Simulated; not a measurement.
Molecular dynamics of C₆F₆ (part 1 of 2)

C₆F₆, computed with RKS BLYP-d3bjatm/def2-SVP.

The geometry comes from this level: PBE0-D4/def2-TZVP. Figures and captions count atoms from 1; the log counts them from 0 in places.

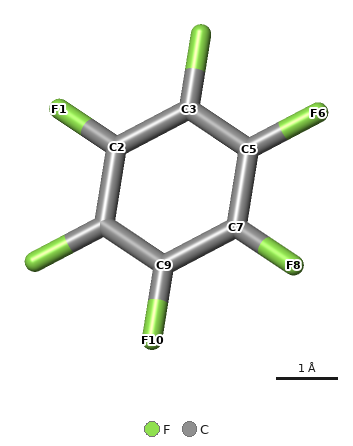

**Figure 1.** The starting structure (stick view, seen at a tilt; atoms are numbered from 1 in the order of the input).

**Input file**
```yaml
crystal:
  periodic: [false, false, false]
  atoms:
    - {symbol: F, position_ang: [1.802115, -1.734521, -1.052759]}
    - {symbol: C, position_ang: [0.925315, -0.889845, -0.537254]}
    - {symbol: C, position_ang: [-0.017725, -0.286370, -1.353575]}
    - {symbol: F, position_ang: [-0.040637, -0.555316, -2.647840]}
    - {symbol: C, position_ang: [-0.936610, 0.598858, -0.813460]}
    - {symbol: F, position_ang: [-1.836504, 1.174827, -1.592191]}
    - {symbol: C, position_ang: [-0.912489, 0.880641, 0.542976]}
    - {symbol: F, position_ang: [-1.789423, 1.725340, 1.058190]}
    - {symbol: C, position_ang: [0.030493, 0.277158, 1.359248]}
    - {symbol: F, position_ang: [0.053614, 0.545962, 2.653548]}
    - {symbol: C, position_ang: [0.949436, -0.608106, 0.819125]}
    - {symbol: F, position_ang: [1.849215, -1.183928, 1.598091]}
basis:
  gaussian: {orbitals: def2-SVP}
hamiltonian: {xc: {name: BLYP}, dispersion: d3bjatm}
md: {timestep: 2 fs, n_steps: 30, ensemble: nvt_langevin, temperature: 700, initial_velocities: maxwell_boltzmann, friction: 0.01, seed: 248}
```

Machine: 2 CPU threads, shared host.

Launch command:
```bash
dft run in.yaml --threads 2 --pin off --events-out ev --progress --plain --max-ram 22528MiB --backend cpu
```

**Log**
```
Functional definition: BLYP
  name "BLYP"
  cite "Becke, Phys. Rev. A 38, 3098 (1988) doi:10.1103/PhysRevA.38.3098"
  cite "Lee, Yang & Parr, Phys. Rev. B 37, 785 (1988) doi:10.1103/PhysRevB.37.785"
  parameter beta = 0.0042
  parameter a = 0.04918
  parameter b = 0.132
  parameter c = 0.2533
  parameter d = 0.349
  exchange = b88_x(beta = beta)
  correlation = lyp_c(a = a, b = b, c = c, d = d)
1836 factors; their error is unknown
mean field evaluation 1: about -22495.6213 eV, gradient 4.8e1 eV
mean field evaluation 2: about -22496.8480 eV, gradient 4.2e1 eV
mean field evaluation 4: about -22500.6235 eV, gradient 2.8e0 eV
mean field evaluation 8: about -22500.6325 eV, gradient 2.7e-2 eV
mean field evaluation 16: about -22500.4756 eV, gradient 2.8e-4 eV
mean field -22500.47563867 eV, -826.8772283509 hartree, gradient 9.9e-6 eV, S^2 0.000000; 0 other end points of the search recorded, 0 dependent functions left out
the calculation of the forces begins
reference -22500.47586585 eV, -826.8772366996 hartree; 45, 45 occupied and 123, 123 virtual orbitals, 1836 factors
md step     0: t =     0.00 fs  T =   641.7 K  F+E_penalty+E_count = -22501.18323213 eV  E_kin = 0.995302 eV  (28 SCF iters)
these checks for a lower state are left out or cut short: starts, cluster_reference, orbital_swaps, neighbouring_geometries, increment
1836 factors; their error is unknown
mean field -22500.37329870 eV, -826.8734674263 hartree, gradient 2.6e-5 eV, S^2 0.000000; 0 other end points of the search recorded, 0 dependent functions left out
the calculation of the forces begins
reference -22500.37352661 eV, -826.8734758019 hartree; 45, 45 occupied and 123, 123 virtual orbitals, 1836 factors
md step     1: t =     2.00 fs  T =   564.2 K  F+E_penalty+E_count = -22501.08134159 eV  E_kin = 0.875123 eV  (30 SCF iters, 3 dispersion substeps)
[... from here on the SCF iterations and repeated set-up lines of each step are left out, up to the last step ...]
md step     2: t =     4.00 fs  T =   437.0 K  F+E_penalty+E_count = -22500.92364584 eV  E_kin = 0.677778 eV  (31 SCF iters, 3 dispersion substeps)
md step     3: t =     6.00 fs  T =   374.7 K  F+E_penalty+E_count = -22500.86271645 eV  E_kin = 0.581230 eV  (29 SCF iters, 3 dispersion substeps)
md step     4: t =     8.00 fs  T =   503.6 K  F+E_penalty+E_count = -22500.92845373 eV  E_kin = 0.781198 eV  (30 SCF iters, 3 dispersion substeps)
md step     5: t =    10.00 fs  T =   475.4 K  F+E_penalty+E_count = -22500.96134444 eV  E_kin = 0.737371 eV  (31 SCF iters, 3 dispersion substeps)
md step     6: t =    12.00 fs  T =   485.0 K  F+E_penalty+E_count = -22500.91725045 eV  E_kin = 0.752349 eV  (31 SCF iters, 3 dispersion substeps)
md step     7: t =    14.00 fs  T =   527.4 K  F+E_penalty+E_count = -22500.87256832 eV  E_kin = 0.818014 eV  (32 SCF iters, 3 dispersion substeps)
md step     8: t =    16.00 fs  T =   501.5 K  F+E_penalty+E_count = -22500.87682973 eV  E_kin = 0.777820 eV  (33 SCF iters, 3 dispersion substeps)
md step     9: t =    18.00 fs  T =   501.1 K  F+E_penalty+E_count = -22500.86781256 eV  E_kin = 0.777334 eV  (32 SCF iters, 3 dispersion substeps)
md step    10: t =    20.00 fs  T =   477.3 K  F+E_penalty+E_count = -22500.81253553 eV  E_kin = 0.740417 eV  (33 SCF iters, 3 dispersion substeps)
md step    11: t =    22.00 fs  T =   418.9 K  F+E_penalty+E_count = -22500.73455970 eV  E_kin = 0.649813 eV  (33 SCF iters, 3 dispersion substeps)
md step    12: t =    24.00 fs  T =   392.6 K  F+E_penalty+E_count = -22500.67705631 eV  E_kin = 0.609022 eV  (33 SCF iters, 3 dispersion substeps)
md step    13: t =    26.00 fs  T =   411.6 K  F+E_penalty+E_count = -22500.62737066 eV  E_kin = 0.638495 eV  (33 SCF iters, 3 dispersion substeps)
md step    14: t =    28.00 fs  T =   320.4 K  F+E_penalty+E_count = -22500.55327013 eV  E_kin = 0.496919 eV  (33 SCF iters, 3 dispersion substeps)
md step    15: t =    30.00 fs  T =   371.1 K  F+E_penalty+E_count = -22500.51269472 eV  E_kin = 0.575603 eV  (32 SCF iters, 3 dispersion substeps)
md step    16: t =    32.00 fs  T =   361.8 K  F+E_penalty+E_count = -22500.50867782 eV  E_kin = 0.561241 eV  (32 SCF iters, 3 dispersion substeps)
md step    17: t =    34.00 fs  T =   330.1 K  F+E_penalty+E_count = -22500.51550106 eV  E_kin = 0.511954 eV  (51 SCF iters, 3 dispersion substeps)
md step    18: t =    36.00 fs  T =   386.5 K  F+E_penalty+E_count = -22500.54088570 eV  E_kin = 0.599567 eV  (31 SCF iters, 3 dispersion substeps)
md step    19: t =    38.00 fs  T =   381.0 K  F+E_penalty+E_count = -22500.55418252 eV  E_kin = 0.590935 eV  (32 SCF iters, 3 dispersion substeps)
md step    20: t =    40.00 fs  T =   384.4 K  F+E_penalty+E_count = -22500.53968671 eV  E_kin = 0.596326 eV  (33 SCF iters, 3 dispersion substeps)
md step    21: t =    42.00 fs  T =   423.2 K  F+E_penalty+E_count = -22500.53574066 eV  E_kin = 0.656434 eV  (33 SCF iters, 3 dispersion substeps)
md step    22: t =    44.00 fs  T =   517.2 K  F+E_penalty+E_count = -22500.57234193 eV  E_kin = 0.802199 eV  (33 SCF iters, 3 dispersion substeps)
md step    23: t =    46.00 fs  T =   595.0 K  F+E_penalty+E_count = -22500.65189597 eV  E_kin = 0.922955 eV  (33 SCF iters, 3 dispersion substeps)
md step    24: t =    48.00 fs  T =   658.0 K  F+E_penalty+E_count = -22500.71941996 eV  E_kin = 1.020700 eV  (32 SCF iters, 3 dispersion substeps)
md step    25: t =    50.00 fs  T =   601.8 K  F+E_penalty+E_count = -22500.67380572 eV  E_kin = 0.933428 eV  (32 SCF iters, 3 dispersion substeps)
md step    26: t =    52.00 fs  T =   570.9 K  F+E_penalty+E_count = -22500.52958086 eV  E_kin = 0.885483 eV  (32 SCF iters, 3 dispersion substeps)
md step    27: t =    54.00 fs  T =   600.1 K  F+E_penalty+E_count = -22500.47732164 eV  E_kin = 0.930887 eV  (31 SCF iters, 3 dispersion substeps)
md step    28: t =    56.00 fs  T =   617.8 K  F+E_penalty+E_count = -22500.62341950 eV  E_kin = 0.958222 eV  (32 SCF iters, 3 dispersion substeps)
md step    29: t =    58.00 fs  T =   636.9 K  F+E_penalty+E_count = -22500.73748841 eV  E_kin = 0.987960 eV  (32 SCF iters, 3 dispersion substeps)
these checks for a lower state are left out or cut short: starts, cluster_reference, orbital_swaps, neighbouring_geometries, increment
1836 factors; their error is unknown
mean field -22499.89452789 eV, -826.8558729238 hartree, gradient 1.3e-5 eV, S^2 0.000000; 0 other end points of the search recorded, 0 dependent functions left out
the calculation of the forces begins
reference -22499.89475919 eV, -826.8558814236 hartree; 45, 45 occupied and 123, 123 virtual orbitals, 1836 factors
1836 factors; their error is unknown
mean field evaluation 256: about -22500.0532 eV, gradient 4.0e-1 eV
mean field -22499.89452789 eV, -826.8558729238 hartree, gradient 2.3e-5 eV, S^2 0.000000; 1 other end points of the search recorded, 0 dependent functions left out
the calculation of the forces begins
reference -22499.89475919 eV, -826.8558814236 hartree; 45, 45 occupied and 123, 123 virtual orbitals, 1836 factors
md step    30: t =    60.00 fs  T =   564.9 K  F+E_penalty+E_count = -22500.60087316 eV  E_kin = 0.876247 eV  (52 SCF iters, 3 dispersion substeps)
```

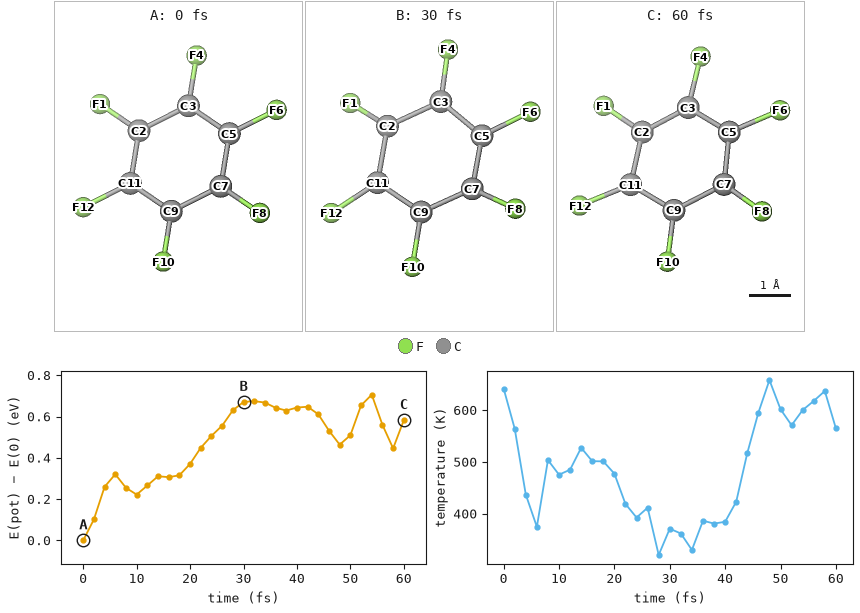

**Figure 2.** Frames of the molecular dynamics (ball-and-stick, seen at a tilt) above the curves, on which the letters mark them. The trajectory kept here has 31 frames over 60 fs. The temperature starts at 642 K, ranges from 320 to 658 K and averages 500 K over the second half. The potential energy ends 0.582 eV above its first value. After an unweighted best fit of the last frame on the first, the root-mean-square displacement is 0.11 Å, and F12 has moved furthest (0.21 Å).

```
Total energy: -22500.60110446 eV, -826.8818391335 hartree
Atom 0 at     1.917237    -1.434188    -1.166795 Å, force     0.560560    -0.498053    -0.512309 eV/Å
Atom 1 at     0.969864    -0.693252    -0.605912 Å, force     2.031590    -1.595989     2.399277 eV/Å
Atom 2 at    -0.037827    -0.188479    -1.321023 Å, force    -1.884008     0.600242    -2.697250 eV/Å
Atom 3 at    -0.164357    -0.329817    -2.636629 Å, force     0.789135    -0.492918    -1.386920 eV/Å
Atom 4 at    -1.054074     0.568185    -0.799003 Å, force    -1.668472     2.265729     0.159130 eV/Å
Atom 5 at    -1.878686     1.319559    -1.586325 Å, force     0.255952    -0.839822    -0.091010 eV/Å
Atom 6 at    -1.125795     0.804351     0.547221 Å, force     3.306041    -2.407434     0.181810 eV/Å
Atom 7 at    -1.959080     1.593745     1.085020 Å, force    -2.415130     2.176549     1.488068 eV/Å
Atom 8 at    -0.071727     0.224985     1.326469 Å, force    -0.242298    -0.016844     0.405226 eV/Å
Atom 9 at    -0.055690     0.462414     2.627453 Å, force    -0.270580     0.209951     1.327583 eV/Å
Atom 10 at     0.914239    -0.617779     0.816979 Å, force     0.003923    -0.407110    -0.754727 eV/Å
Atom 11 at     1.730779    -1.390515     1.591504 Å, force    -0.466715     1.005697    -0.518878 eV/Å
Dipole moment:    -0.033567     0.025991     0.051061 e Å
```

**Trajectory as extended XYZ (Å, eV, eV/Å), 31 frames, from step=0 to step=30**
```
12
Properties=species:S:1:pos:R:3:forces:R:3 step=0 time_fs=0.0 energy=-22501.18323 temperature=641.7
F     1.8021   -1.7345   -1.0528    0.6939  -0.6684  -0.4073
C     0.9253   -0.8898   -0.5373    0.1396  -0.1349  -0.0836
C    -0.0177   -0.2864   -1.3536   -0.0026  -0.0436  -0.2062
F    -0.0406   -0.5553   -2.6478   -0.0184  -0.2126  -1.0245
C    -0.9366    0.5989   -0.8135   -0.1442   0.0929  -0.1224
F    -1.8365    1.1748   -1.5922   -0.7121   0.4555  -0.6172
C    -0.9125    0.8806    0.5430   -0.1404   0.1346   0.0805
F    -1.7894    1.7253    1.0582   -0.6936   0.6685   0.4086
C     0.0305    0.2772    1.3592    0.0047   0.0424   0.2073
F     0.0536    0.5460    2.6535    0.0177   0.2131   1.0242
C     0.9494   -0.6081    0.8191    0.1428  -0.0912   0.1245
F     1.8492   -1.1839    1.5981    0.7126  -0.4560   0.6164
12
Properties=species:S:1:pos:R:3:forces:R:3 step=1 time_fs=2.0 energy=-22501.08134 temperature=564.2
F     1.8066   -1.7094   -1.0553    1.8092  -1.6733  -0.8160
C     0.9515   -0.8990   -0.5313   -1.6367   1.3634   0.0262
C    -0.0090   -0.2931   -1.3570    0.1423  -0.1337   0.4130
F    -0.0504   -0.5511   -2.6470    0.1117  -0.3368  -1.2545
C    -0.9135    0.6046   -0.8165   -0.7057   0.5246  -0.4931
F    -1.8411    1.1933   -1.5907   -0.0385   0.0142  -0.1739
C    -0.9101    0.8736    0.5436   -0.3069   0.0541  -0.5016
F    -1.7865    1.7092    1.0462   -1.0200   0.9920   0.6272
C     0.0255    0.2756    1.3472    0.0515   0.3031   1.6131
F     0.0469    0.5281    2.6633   -0.0451   0.1542   0.3806
C     0.9227   -0.6221    0.8328    0.8302  -0.7154  -0.7642
F     1.8413   -1.1771    1.5987    0.8079  -0.5464   0.9432
12
Properties=species:S:1:pos:R:3:forces:R:3 step=2 time_fs=4.0 energy=-22500.92365 temperature=437.0
F     1.8141   -1.6887   -1.0610    2.6204  -2.3633  -1.1111
C     0.9717   -0.9032   -0.5268   -2.9399   2.3246   0.3429
C    -0.0026   -0.2990   -1.3566    0.2165  -0.1661   0.5254
F    -0.0598   -0.5469   -2.6491    0.2282  -0.3984  -1.2016
C    -0.8933    0.6109   -0.8196   -1.1598   0.8203  -0.6540
F    -1.8457    1.2077   -1.5869    0.4481  -0.2966   0.0946
C    -0.9084    0.8672    0.5432   -0.4304   0.0629  -0.8511
F    -1.7883    1.6942    1.0359   -1.2449   1.2110   0.7691
C     0.0197    0.2736    1.3417    0.1542   0.3619   2.5971
F     0.0415    0.5121    2.6760   -0.1158   0.1378  -0.1330
C     0.8988   -0.6402    0.8483    1.2678  -1.0144  -1.6468
F     1.8347   -1.1720    1.6005    0.9557  -0.6798   1.2686
12
Properties=species:S:1:pos:R:3:forces:R:3 step=3 time_fs=6.0 energy=-22500.86272 temperature=374.7
F     1.8248   -1.6743   -1.0697    2.7275  -2.4052  -1.0622
C     0.9813   -0.9013   -0.5224   -3.2211   2.3118   0.3360
C     0.0025   -0.3030   -1.3521    0.0795  -0.0367   0.1053
F    -0.0691   -0.5427   -2.6546    0.3440  -0.3895  -0.8047
C    -0.8777    0.6206   -0.8221   -1.4000   0.8278  -0.7078
F    -1.8485    1.2183   -1.5808    0.7188  -0.4504   0.1936
C    -0.9093    0.8597    0.5422   -0.4391   0.1997  -0.7648
F    -1.7966    1.6801    1.0292   -1.3114   1.2612   0.8009
C     0.0146    0.2725    1.3464    0.2632   0.0991   2.7658
F     0.0357    0.4953    2.6897   -0.1688   0.1701  -0.3837
C     0.8813   -0.6598    0.8588    1.3687  -0.7976  -1.8916
F     1.8305   -1.1690    1.6047    1.0387  -0.7902   1.4133
12
Properties=species:S:1:pos:R:3:forces:R:3 step=4 time_fs=8.0 energy=-22500.92845 temperature=503.6
F     1.8393   -1.6647   -1.0820    2.0765  -1.7814  -0.6072
C     0.9776   -0.8917   -0.5198   -2.1946   1.2114  -0.1179
C     0.0072   -0.3099   -1.3473   -0.5763   0.5589  -0.6333
F    -0.0799   -0.5370   -2.6647    0.4803  -0.3774  -0.2352
C    -0.8668    0.6341   -0.8249   -1.3307   0.4655  -0.7481
F    -1.8496    1.2272   -1.5742    0.8362  -0.4923   0.1839
C    -0.9132    0.8522    0.5406   -0.2966   0.3629  -0.3115
F    -1.8088    1.6690    1.0228   -1.3134   1.2364   0.7722
C     0.0082    0.2745    1.3642    0.4865  -0.5729   1.9203
F     0.0273    0.4790    2.7043   -0.1994   0.2365  -0.3341
C     0.8694   -0.6793    0.8593    1.0462  -0.0008  -1.1432
F     1.8263   -1.1672    1.6130    0.9852  -0.8469   1.2540
12
Properties=species:S:1:pos:R:3:forces:R:3 step=5 time_fs=10.0 energy=-22500.96134 temperature=475.4
F     1.8591   -1.6567   -1.0961    1.0801  -0.8937   0.0042
C     0.9668   -0.8775   -0.5177   -0.5744  -0.3161  -0.8180
C     0.0082   -0.3188   -1.3436   -1.3926   1.3356  -1.4762
F    -0.0926   -0.5329   -2.6777    0.6085  -0.3669   0.3699
C    -0.8602    0.6495   -0.8281   -1.1101  -0.0654  -0.7579
F    -1.8503    1.2354   -1.5673    0.8400  -0.4594   0.1001
C    -0.9187    0.8466    0.5382    0.0516   0.4035   0.4259
F    -1.8222    1.6608    1.0163   -1.2898   1.1922   0.7282
C     0.0027    0.2751    1.3901    0.5068  -1.1786   0.4125
F     0.0200    0.4654    2.7188   -0.2118   0.2977  -0.0706
C     0.8615   -0.6982    0.8542    0.6109   0.9343   0.1417
F     1.8226   -1.1670    1.6228    0.8808  -0.8832   0.9404
12
Properties=species:S:1:pos:R:3:forces:R:3 step=6 time_fs=12.0 energy=-22500.91725 temperature=485.0
F     1.8828   -1.6497   -1.1110    0.0966  -0.0925   0.5506
C     0.9536   -0.8654   -0.5150    0.8375  -1.5298  -1.6216
C     0.0046   -0.3218   -1.3455   -1.8450   1.7836  -1.9449
F    -0.1069   -0.5323   -2.6898    0.7020  -0.3520   0.7623
C    -0.8584    0.6642   -0.8347   -0.8113  -0.5126  -0.4558
F    -1.8499    1.2422   -1.5603    0.6632  -0.3239  -0.1006
C    -0.9239    0.8434    0.5364    0.4420   0.3156   1.0675
F    -1.8374    1.6545    1.0119   -1.1690   1.0792   0.6605
C     0.0009    0.2703    1.4148    0.2261  -1.3884  -1.0495
F     0.0139    0.4549    2.7326   -0.1972   0.3099   0.1882
C     0.8581   -0.7160    0.8494    0.2704   1.6173   1.3221
F     1.8205   -1.1711    1.6331    0.7846  -0.9063   0.6212
12
Properties=species:S:1:pos:R:3:forces:R:3 step=7 time_fs=14.0 energy=-22500.87257 temperature=527.4
F     1.9076   -1.6417   -1.1266   -0.6949   0.4779   0.9297
C     0.9413   -0.8567   -0.5176    1.6587  -2.1270  -1.9811
C    -0.0037   -0.3156   -1.3561   -1.7544   1.7713  -1.8209
F    -0.1222   -0.5335   -2.6992    0.7300  -0.3231   0.8218
C    -0.8613    0.6786   -0.8446   -0.3673  -0.8804   0.2773
F    -1.8468    1.2453   -1.5538    0.2090  -0.0236  -0.4656
C    -0.9292    0.8436    0.5375    0.7751   0.1173   1.3092
F    -1.8557    1.6484    1.0097   -0.9936   0.9405   0.6016
C    -0.0002    0.2602    1.4356   -0.1921  -1.2349  -2.0600
F     0.0081    0.4473    2.7469   -0.1734   0.2730   0.3105
C     0.8547   -0.7302    0.8493    0.2109   1.8611   1.8169
F     1.8203   -1.1786    1.6461    0.5919  -0.8522   0.2606
12
Properties=species:S:1:pos:R:3:forces:R:3 step=8 time_fs=16.0 energy=-22500.87683 temperature=501.5
F     1.9309   -1.6343   -1.1431   -1.2303   0.8053   1.1309
C     0.9364   -0.8554   -0.5284    1.6349  -1.9894  -1.7197
C    -0.0184   -0.3001   -1.3714   -0.9392   1.1541  -1.2733
F    -0.1366   -0.5340   -2.7057    0.6702  -0.2645   0.6357
C    -0.8654    0.6918   -0.8555    0.0232  -1.0545   1.3350
F    -1.8425    1.2482   -1.5478   -0.3877   0.3616  -0.8842
C    -0.9332    0.8445    0.5439    0.9254  -0.0438   1.0640
F    -1.8745    1.6444    1.0086   -0.7653   0.7667   0.5617
C    -0.0023    0.2464    1.4507   -0.6186  -0.8273  -2.4565
F     0.0033    0.4409    2.7598   -0.1494   0.2068   0.3043
C     0.8491   -0.7377    0.8543    0.6052   1.5620   1.4347
F     1.8231   -1.1881    1.6612    0.2317  -0.6771  -0.1327
12
Properties=species:S:1:pos:R:3:forces:R:3 step=9 time_fs=18.0 energy=-22500.86781 temperature=501.1
F     1.9515   -1.6293   -1.1601   -1.5758   0.9691   1.2237
C     0.9381   -0.8640   -0.5444    1.0454  -1.3572  -1.1667
C    -0.0381   -0.2806   -1.3882    0.3455   0.1046  -0.5984
F    -0.1482   -0.5327   -2.7106    0.5432  -0.1893   0.3204
C    -0.8699    0.7006   -0.8652    0.1720  -0.9523   2.4455
F    -1.8397    1.2544   -1.5424   -0.8968   0.6909  -1.1970
C    -0.9366    0.8441    0.5564    0.9017  -0.1060   0.4562
F    -1.8922    1.6431    1.0077   -0.5107   0.5703   0.5451
C    -0.0049    0.2329    1.4596   -1.0070  -0.3088  -2.2525
F     0.0003    0.4328    2.7732   -0.1246   0.1136   0.0975
C     0.8420   -0.7393    0.8602    1.3026   0.9070   0.6314
F     1.8256   -1.1973    1.6776   -0.1955  -0.4420  -0.5052
12
Properties=species:S:1:pos:R:3:forces:R:3 step=10 time_fs=20.0 energy=-22500.81254 temperature=477.3
F     1.9683   -1.6241   -1.1741   -1.7368   0.9863   1.2133
C     0.9420   -0.8786   -0.5628    0.2973  -0.5302  -0.5189
C    -0.0570   -0.2603   -1.4084    1.5677  -0.9239   0.3344
F    -0.1561   -0.5316   -2.7140    0.3710  -0.1080  -0.1621
C    -0.8775    0.7044   -0.8665    0.1895  -0.7484   2.9634
F    -1.8403    1.2626   -1.5384   -1.1784   0.8820  -1.2821
C    -0.9385    0.8453    0.5705    0.6871  -0.0991  -0.0511
F    -1.9106    1.6441    1.0088   -0.1802   0.3254   0.5183
C    -0.0075    0.2191    1.4632   -1.3174   0.2480  -1.5747
F    -0.0002    0.4245    2.7891   -0.1077  -0.0120  -0.3807
C     0.8364   -0.7405    0.8664    1.9163   0.2352  -0.2917
F     1.8257   -1.2066    1.6930   -0.5085  -0.2554  -0.7683
```

The run behind this (12 atoms in its input) took 2.1 min (wall time) on 2 threads of AMD EPYC 7R13. The machine was shared, so the time is rough. The program was a development build.
